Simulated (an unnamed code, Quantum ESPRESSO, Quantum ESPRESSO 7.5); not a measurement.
**Mg(0001), 6 layers: vacuum level and surface dipole**

Aim: the work function of each face of Mg(0001), 6 layers, and how it moves with functional, pseudopotentials and boundary condition.

Program: Quantum ESPRESSO 7.5. Level of theory: plane-wave DFT, PBE, GBRV ultrasoft pseudopotentials (geometry and cross-check by the unnamed code with PAW datasets; geometry under PBE). Results are calculated unless marked as measured.

**Measured values to reproduce.**

“Anisotropic work function of elemental crystals” (2019, arxiv:1902.07811) quotes from earlier work for Mg (polycrystalline sample, no single face): work function, loosely compared (polycrystalline sample, no single face) 3.66 eV.

Report form: the programs' logs are mostly left out.

## (1) The starting structure

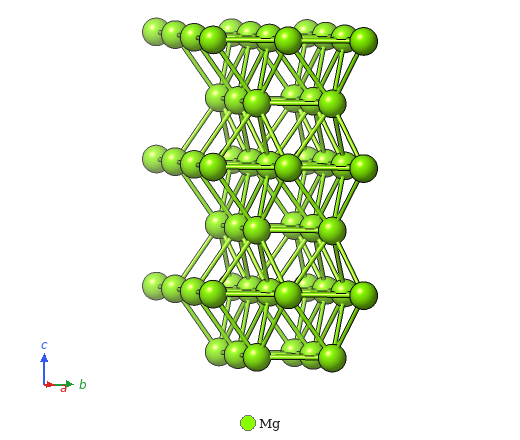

The starting structure, seen from the side, with the c axis up (magnesium green). 3×2×1 cells are drawn. Some periodic images of atoms are drawn too.

The cell holds 6 atoms: 6 Mg. Its edges and angles: a = 3.210 Å, b = 3.210 Å, c = 29.033 Å, α = 90.0°, β = 90.0°, γ = 60.0°. It derives from Mg. Vacuum lies along c.

## (2) Relaxation with the unnamed code

The geometry comes first, from a plane-wave PAW code, so that the later runs on this slab share one structure.

Contents of input.yaml:

```yaml
crystal:
  lattice:
    - [3.21, 0.0, 0.0]
    - [1.605, 2.7799415461, 0.0]
    - [0.0, 0.0, 29.0326]
  atoms:
    - { symbol: Mg, position: [0.6666666667, 0.6666666667, 0.2755523102] }
    - { symbol: Mg, position: [0.0, 0.0, 0.3653313861] }
    - { symbol: Mg, position: [0.6666666667, 0.6666666667, 0.455110462] }
    - { symbol: Mg, position: [0.0, 0.0, 0.544889538] }
    - { symbol: Mg, position: [0.6666666667, 0.6666666667, 0.6346686139] }
    - { symbol: Mg, position: [0.0, 0.0, 0.7244476898] }
kpoints:
  mp_grid: { grid: [12, 12, 1] }
hamiltonian:
  xc: pbe
scf:
  occupations: { method: fermi_dirac, width: 0.1 }
  convergence: { dr2_threshold: 1.0e-08 }
efield:
  axis: 3
  dipole_correction: true
  ramp_position: 0.97
  ramp_width: 0.04
relax:
  f_tol: 0.01
  constraints: [{ sites: [2, 3] }]
output:
  write_potential: true
  write_density: true
  volumetric_format: npy
```

Run with:

```sh
> dft run input.yaml --threads 4 --pin off --max-ram 8192MiB --backend cpu --events-out ev --progress --plain --runs-dir out
```

The job ended after 5 s (4 threads of AMD EPYC 9R14 (Zen 4), shared host; peak memory 0.64 GiB).

The steps of the relaxation:

```
step  energy less that of the first step (eV)  largest force component (eV/Å)
   1                                   0.0000                          0.0565
   2                                  -0.0013                          0.0083
```

The atoms that moved most (Å):

| atom | dx | dy | dz | length |
| --- | --- | --- | --- | --- |
| Mg5 | 0.000 | 0.000 | -0.024 | 0.024 |
| Mg2 | 0.000 | 0.000 | 0.024 | 0.024 |
| Mg6 | 0.000 | 0.000 | -0.012 | 0.012 |
| Mg1 | 0.000 | 0.000 | 0.012 | 0.012 |

The relaxed structure:

```xyz
6
Lattice="3.2100 0.0000 0.0000 1.6050 2.7799 0.0000 0.0000 0.0000 29.0326" Properties=species:S:1:pos:R:3
Mg    3.2100    1.8533    8.0118
Mg    0.0000    0.0000   10.6309
Mg    3.2100    1.8533   13.2130
Mg    0.0000    0.0000   15.8196
Mg    3.2100    1.8533   18.4017
Mg    0.0000    0.0000   21.0208
```

 Held were the atoms numbered 3 and 4; the forces quoted are those on the free ones.

Read from the output:

| Quantity | Value |
| --- | --- |
| free energy | -11542.2312 eV |
| energy at zero smearing | -11542.1795 eV |
| smearing term TS | 0.1035 eV |
| Fermi energy | 1.312 eV |
| symmetry operations | 6 |
| work function of the upper face | 3.714 eV |
| work function of the lower face | 3.714 eV |
| dipole along the normal | 1.39e-6 e·Å |

## (3) Ground state

The work function is the vacuum level less the Fermi level, so the run needs a vacuum wide enough for a flat potential.

Level of this step: plane-wave DFT, PBE, GBRV ultrasoft pseudopotentials (Quantum ESPRESSO 7.5).

Contents of scf.in:

```
&control
  prefix = 'scf'
  outdir = './out'
  pseudo_dir = './pseudo'
  calculation = 'scf'
  tprnfor = .true.
/
&system
  ibrav = 0
  nat = 6
  ntyp = 1
  ecutwfc = 40
  ecutrho = 200
  occupations = 'smearing'
  smearing = 'mv'
  degauss = 0.02
/
&electrons
  conv_thr = 1e-07
  mixing_beta = 0.4
  electron_maxstep = 120
  mixing_mode = 'local-TF'
/
ATOMIC_SPECIES
  Mg  24.3050  mg_pbe_v1.4.uspp.F.UPF
CELL_PARAMETERS angstrom
  3.20999999997226 0.00000000000000 0.00000000000000
  1.60499999998613 2.77994154612402 0.00000000000000
  0.00000000000000 0.00000000000000 29.03260000000000
ATOMIC_POSITIONS crystal
  Mg  0.666666666667 0.666666666667 0.275960190193
  Mg  -0.000000000000 0.000000000000 0.366171766979
  Mg  0.666666666667 0.666666666667 0.455110462000
  Mg  0.000000000000 0.000000000000 0.544889538000
  Mg  0.666666666667 0.666666666667 0.633828224912
  Mg  -0.000000000000 0.000000000000 0.724039795816
K_POINTS automatic
  12 12 1 0 0 0
```

Run with:

```sh
> OMP_NUM_THREADS=1 mpirun -n 4 pw.x -nk 4 -in scf.in > scf.out
```

This step gave:

```
free energy  : -10230.0678 eV
Fermi energy : 1.190 eV
```

The run needed 12 iterations to bring the estimated error under 1e-07 Ry; the largest force on any atom, held or free, is 0.06 eV/Å.

## (4) Electrostatic potential

plot_num = 11 writes the bare and Hartree potential. It leaves out exchange and correlation, which fade slowly, so it flattens close to the surface.

Contents of pot.in:

```
&inputpp
  prefix = 'scf'
  outdir = './out'
  filplot = 'pot.dat'
  plot_num = 11
/
```

Run with:

```sh
> OMP_NUM_THREADS=1 mpirun -n 4 pp.x -in pot.in > pot.out
```

This step gave:

* work function of the upper face: 3.712 eV
* slope of the potential above: 7.98e-4 eV/Å
* upper vacuum line continued to the top atoms, over the Fermi level: 3.708 eV
* work function of the lower face: 3.712 eV
* slope of the potential below: -4.73e-4 eV/Å
* lower vacuum line continued to the bottom atoms, over the Fermi level: 3.709 eV

The potential energy, planar mean oscillates, so the rows of the table below give means over windows of 2.61 Å about each position, cut where the curve ends. Its maxima inside the range that stand out by 2 % of the span (Å: eV): 9.3: 0.993, 12.0: 0.927, 14.5: 1.04, 17.1: 0.927, 19.7: 0.993. Its minima: 8.0: -10.9, 10.7: -10.8, 13.2: -10.9, 15.8: -10.9, 18.3: -10.8, 21.0: -10.9.

Electrostatic potential energy of an electron; zero at the Fermi level. Table of potential energy, planar mean by z; means over each step:

```csv
z (Å),"potential energy, planar mean (eV)"
1.30,3.71
3.92,3.70
6.53,0.644
9.14,-3.72
11.75,-3.88
14.36,-3.75
16.97,-3.88
19.58,-3.72
22.19,-1.09
24.80,3.69
27.41,3.71
```

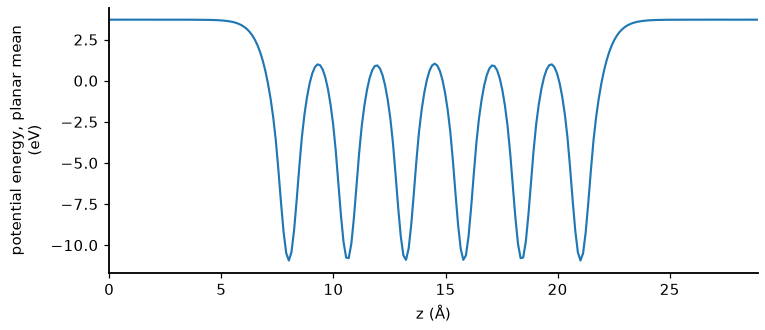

Potential energy, planar mean, plotted against z.

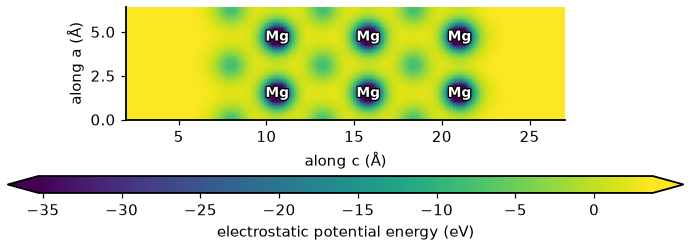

Electrostatic potential energy in the ca plane at fractional y = 0.000, with atoms of Mg within 0.2 Å of it. With pseudopotentials it is smooth inside the atoms' cores, unlike the true potential. The map starts off the cell's origin, so that atoms lie inside it. The far vacuum is left out of the map.

The vacuum is flat to 0.8 meV/Å, so its level is well defined. Inside the slab the curve depends on the local part of the pseudopotentials; only the vacuum level has a meaning of its own.

## (5) Planar and running averages

A running mean over one period damps the atomic wiggles and leaves the mean of this pseudopotential's potential.

Contents of avg.in:

```
1
pot.dat
1.0
446
3
4.9256089384
```

Run with:

```sh
> OMP_NUM_THREADS=1 average.x < avg.in > avg.out
```

Read from the output:

```
average.x's running mean inside the slab, on the run's own zero                  : -2.590 eV
mean potential by an exact Fourier window inside the slab, on the run's own zero : -2.590 eV
```

The potential energy (planar mean) oscillates, so the rows of the table below give means over windows of 2.6 Å about each position, cut where the curve ends. Its maxima inside the range that stand out by 2 % of the span (Å: eV): 9.3: 0.999, 11.9: 0.939, 14.5: 1.04, 17.1: 0.939, 19.7: 0.999. Its minima: 8.0: -10.9, 10.6: -10.9, 13.2: -10.9, 15.8: -10.9, 18.4: -10.9, 21.0: -10.9.

Electrostatic potential energy of an electron; zero at the Fermi level; window 2.6065 Å. Table of potential energy by z; means over each step:

```csv
z (Å),planar mean (eV),running mean (eV)
1.30,3.71,3.71
3.90,3.70,3.67
6.50,0.793,0.285
9.10,-3.71,-3.74
11.70,-3.84,-3.81
14.30,-3.73,-3.75
16.90,-3.85,-3.81
19.50,-3.70,-3.75
22.10,-1.52,-0.897
24.70,3.68,3.62
27.30,3.71,3.71
```

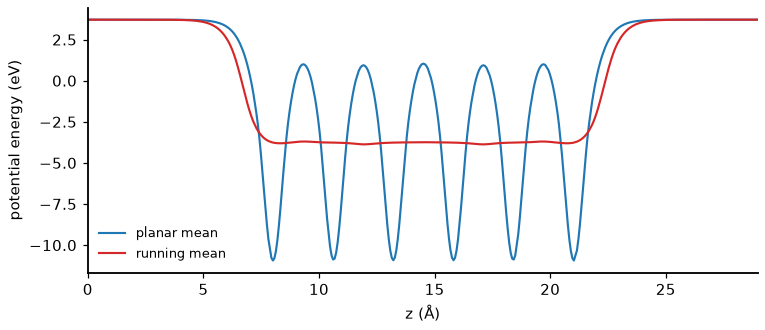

Potential energy against z.

Where the running mean is not flat inside, average.x's window, rounded to the grid, doesn't match the spacings there.

## (6) Density by pp.x

plot_num = 0 writes the valence density.

Contents of rho.in:

```
&inputpp
  prefix = 'scf'
  outdir = './out'
  filplot = 'rho.dat'
  plot_num = 0
/
```

Run with:

```sh
> OMP_NUM_THREADS=1 mpirun -n 4 pp.x -in rho.in > rho.out
```

This step gave:

| Item | Value |
| --- | --- |
| electrons by integration | 60.00 e |

The valence density, planar mean oscillates, so the rows of the table below give means over windows of 2.55 Å about each position, cut where the curve ends. Its maxima inside the range that stand out by 2 % of the span (Å: e/Å³): 8.0: 1.70, 10.7: 1.65, 13.2: 1.69, 15.8: 1.69, 18.3: 1.65, 21.0: 1.70. Its minima: 9.3: 0.0873, 11.8: 0.0914, 14.5: 0.0903, 17.2: 0.0914, 19.7: 0.0873.

Mean over planes. The valence density, planar mean by z; means over each step:

```
z (Å)  valence density, planar mean (e/Å³)
 1.27                                    0
 3.82                               2.7e-4
 6.38                               0.0541
 8.92                                0.429
11.47                                0.436
14.03                                0.434
16.57                                0.437
19.12                                0.435
21.67                                0.410
24.22                              0.00239
26.77                               7.4e-6
```

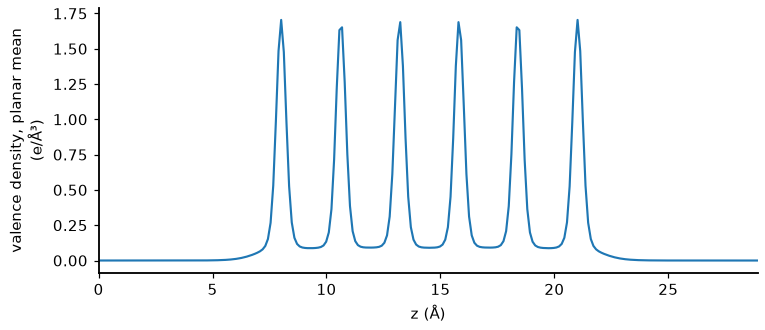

Valence density, planar mean, plotted against z.

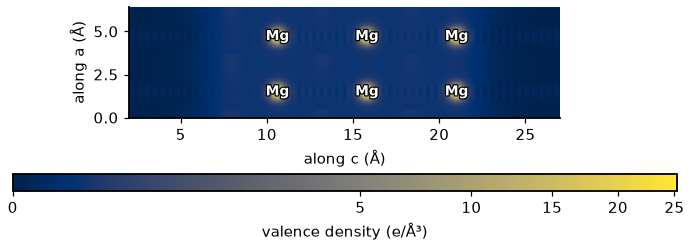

Valence density in the ca plane at fractional y = 0.000, with atoms of Mg within 0.2 Å of it. It is the smooth field of the valence electrons, not physical close to the nuclei. The map starts off the cell's origin, so that atoms lie inside it. The colour scale is stretched toward low values. The far vacuum is left out of the map.

The density integrates to 60.000 electrons, as the 60 of the input ask.

## (7) Projections on atomic orbitals

projwfc.x splits the states by atom and orbital; the spilling says how much the atomic basis misses.

Contents of pdos.in:

```
&projwfc
  prefix = 'scf'
  outdir = './out'
  filpdos = 'pdos'
  Emin = -6.81
  Emax = 5.19
  DeltaE = 0.1
  ngauss = 0
  degauss = 0.01
/
```

Run with:

```sh
> OMP_NUM_THREADS=1 mpirun -n 4 projwfc.x -in pdos.in > pdos.out
```

Numbers from this step:

* spilling of the projection: 0.0561

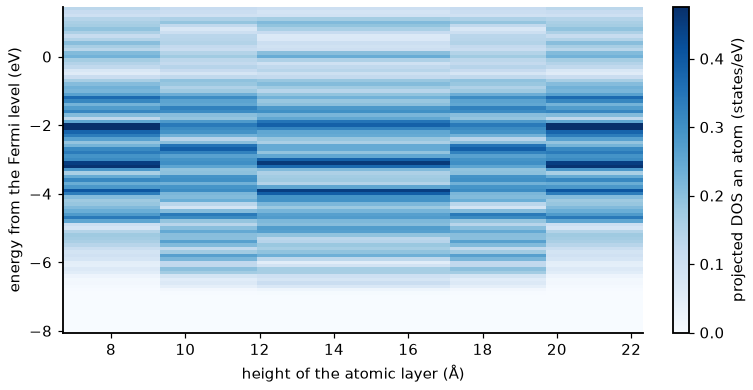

Projected DOS an atom over height of the atomic layer and energy from the Fermi level. Columns are the atomic layers from the bottom up.

The atomic orbitals miss 5.6 % of the occupied states, so charges and projections are rough.

## (8) Ground state: open boundaries by the effective screening medium

Open boundaries by another road: assume_isolated = 'esm' with bc1, the slab centred on z = 0.

Contents of esm.in:

```
&control
  prefix = 'esm'
  outdir = './out'
  pseudo_dir = './pseudo'
  calculation = 'scf'
  tprnfor = .true.
/
&system
  ibrav = 0
  nat = 6
  ntyp = 1
  ecutwfc = 40
  ecutrho = 200
  occupations = 'smearing'
  smearing = 'mv'
  degauss = 0.02
  assume_isolated = 'esm'
  esm_bc = 'bc1'
/
&electrons
  conv_thr = 1e-07
  mixing_beta = 0.4
  electron_maxstep = 120
  mixing_mode = 'local-TF'
/
ATOMIC_SPECIES
  Mg  24.3050  mg_pbe_v1.4.uspp.F.UPF
CELL_PARAMETERS angstrom
  3.20999999997226 0.00000000000000 0.00000000000000
  1.60499999998613 2.77994154612402 0.00000000000000
  0.00000000000000 0.00000000000000 29.03260000000000
ATOMIC_POSITIONS crystal
  Mg  0.666666666667 0.666666666667 -0.224039802812
  Mg  -0.000000000000 0.000000000000 -0.133828226026
  Mg  0.666666666667 0.666666666667 -0.044889531004
  Mg  0.000000000000 0.000000000000 0.044889544996
  Mg  0.666666666667 0.666666666667 0.133828231908
  Mg  -0.000000000000 0.000000000000 0.224039802812
K_POINTS automatic
  12 12 1 0 0 0
```

Run with:

```sh
> OMP_NUM_THREADS=1 mpirun -n 4 pw.x -nk 4 -in esm.in > esm.out
```

This step gave:

| Item | Value |
| --- | --- |
| Fermi energy | -3.715 eV |
| vacuum line at the lower end of the cell, over the Fermi level | 3.715 eV |
| vacuum line at the upper end of the cell, over the Fermi level | 3.715 eV |

The potential energy, planar mean oscillates, so the rows of the table below give means over windows of 2.62 Å about each position, cut where the curve ends. Its maxima inside the range that stand out by 2 % of the span (Å: eV): -5.2: 0.995, -2.5: 0.930, 0.0: 1.04, 2.5: 0.930, 5.2: 0.995. Its minima: -6.5: -10.9, -3.8: -10.8, -1.3: -10.9, 1.3: -10.9, 3.8: -10.8, 6.5: -10.9.

Electrostatic potential energy of an electron; zero at the Fermi level. The potential energy, planar mean by z; means over each step:

```csv
z (Å),"potential energy, planar mean (eV)"
-13.21,3.72
-10.59,3.70
-7.97,0.522
-5.35,-3.74
-2.73,-3.90
-0.11,-3.77
2.51,-3.90
5.13,-3.74
7.75,-0.667
10.37,3.69
12.99,3.71
```

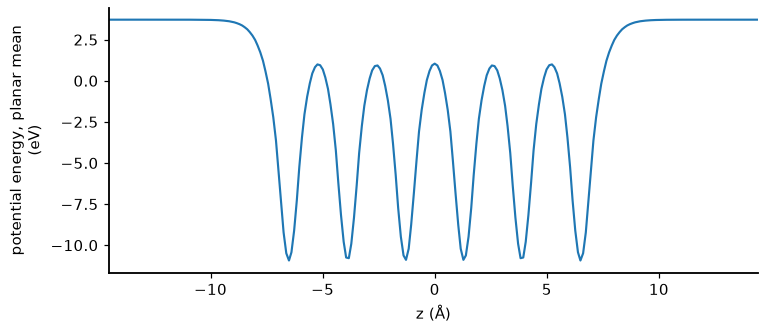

Potential energy, planar mean against z.

The vacuum levels are read from the outermost 0.7 Å of the cell on either side.

The run needed 14 iterations to bring the estimated error under 1e-07 Ry; the largest force on any atom, held or free, is 0.05 eV/Å.

The upper level is 3.715 eV against 3.712 eV from the periodic run.

## (9) Ground state: PBEsol, PseudoDojo norm-conserving

Next, another level on the same atoms.

Level of this step: plane-wave DFT, PBEsol, PseudoDojo norm-conserving pseudopotentials (Quantum ESPRESSO 7.5).

Contents of dojo-pbesol.in:

```
&control
  prefix = 'dojo-pbesol'
  outdir = './out'
  pseudo_dir = './pseudo'
  calculation = 'scf'
  tprnfor = .true.
/
&system
  ibrav = 0
  nat = 6
  ntyp = 1
  ecutwfc = 76
  ecutrho = 304
  occupations = 'smearing'
  smearing = 'mv'
  degauss = 0.02
/
&electrons
  conv_thr = 1e-07
  mixing_beta = 0.4
  electron_maxstep = 120
  mixing_mode = 'local-TF'
/
ATOMIC_SPECIES
  Mg  24.3050  Mg.dojo-sr-pbesol-0.4.1-standard.upf
CELL_PARAMETERS angstrom
  3.20999999997226 0.00000000000000 0.00000000000000
  1.60499999998613 2.77994154612402 0.00000000000000
  0.00000000000000 0.00000000000000 29.03260000000000
ATOMIC_POSITIONS crystal
  Mg  0.666666666667 0.666666666667 0.275960190193
  Mg  -0.000000000000 0.000000000000 0.366171766979
  Mg  0.666666666667 0.666666666667 0.455110462000
  Mg  0.000000000000 0.000000000000 0.544889538000
  Mg  0.666666666667 0.666666666667 0.633828224912
  Mg  -0.000000000000 0.000000000000 0.724039795816
K_POINTS automatic
  12 12 1 0 0 0
```

Run with:

```sh
> OMP_NUM_THREADS=1 mpirun -n 4 pw.x -nk 4 -in dojo-pbesol.in > dojo-pbesol.out
```

This step gave:

- free energy: -9681.9599 eV
- Fermi energy: 1.251 eV

## (10) Potential by pp.x

Contents of dojo-pbesol.pot.in:

```
&inputpp
  prefix = 'dojo-pbesol'
  outdir = './out'
  filplot = 'dojo-pbesol.pot.dat'
  plot_num = 11
/
```

Run with:

```sh
> OMP_NUM_THREADS=1 mpirun -n 4 pp.x -in dojo-pbesol.pot.in > dojo-pbesol.pot.out
```

Numbers from this step:

* work function of the upper face: 3.758 eV
* slope of the potential above: 6.09e-4 eV/Å
* upper vacuum line continued to the top atoms, over the Fermi level: 3.755 eV
* work function of the lower face: 3.759 eV
* slope of the potential below: -4.11e-4 eV/Å
* lower vacuum line continued to the bottom atoms, over the Fermi level: 3.756 eV

The upper face goes from 3.712 eV (PBE, GBRV) to 3.758 eV, a change of +0.047 eV.

## (11) Self-consistent run: Wu-Cohen, GBRV ultrasoft

Level of this step: plane-wave DFT, Wu-Cohen, GBRV ultrasoft pseudopotentials made under PBE (Quantum ESPRESSO 7.5). input_dft overrides the functional of the files.

gbrv-wc.in is the input of step 9 with these lines changed:

```diff
@@ -1,3 +1,3 @@
 &control
-  prefix = 'dojo-pbesol'
+  prefix = 'gbrv-wc'
   outdir = './out'
@@ -11,4 +11,5 @@
   ntyp = 1
-  ecutwfc = 76
-  ecutrho = 304
+  ecutwfc = 40
+  ecutrho = 200
+  input_dft = 'wc'
   occupations = 'smearing'
@@ -24,3 +25,3 @@
 ATOMIC_SPECIES
-  Mg  24.3050  Mg.dojo-sr-pbesol-0.4.1-standard.upf
+  Mg  24.3050  mg_pbe_v1.4.uspp.F.UPF
 CELL_PARAMETERS angstrom
```

Run with:

```sh
> OMP_NUM_THREADS=1 mpirun -n 4 pw.x -nk 4 -in gbrv-wc.in > gbrv-wc.out
```

Numbers from this step:

- free energy: -10218.0637 eV
- Fermi energy: 1.160 eV

## (12) Potential by pp.x

Contents of gbrv-wc.pot.in:

```
&inputpp
  prefix = 'gbrv-wc'
  outdir = './out'
  filplot = 'gbrv-wc.pot.dat'
  plot_num = 11
/
```

Run with:

```sh
> OMP_NUM_THREADS=1 mpirun -n 4 pp.x -in gbrv-wc.pot.in > gbrv-wc.pot.out
```

Numbers from this step:

```
work function of the upper face                                       : 3.741 eV
slope of the potential above                                          : 7.58e-4 eV/Å
upper vacuum line continued to the top atoms, over the Fermi level    : 3.737 eV
work function of the lower face                                       : 3.741 eV
slope of the potential below                                          : -4.46e-4 eV/Å
lower vacuum line continued to the bottom atoms, over the Fermi level : 3.739 eV
```

The upper face goes from 3.712 eV (PBE, GBRV) to 3.741 eV, a change of +0.029 eV.

[end of part 1 of 2]

[Logs are printed without paths, hosts, clocks, repeated set-up lines and the standing remarks that a program may print on its own settings, such as how far it seeks lower states.]

[Hosts, paths, dates, database ids (printed as entryN), source tags and the programs' standing remarks are cut or masked in the printed files.]

[Maps of the electrostatic potential energy from the unnamed code leave out the sawtooth potential of an applied field or a dipole correction, so their vacuum need not be flat; planar profiles and work functions include it.]
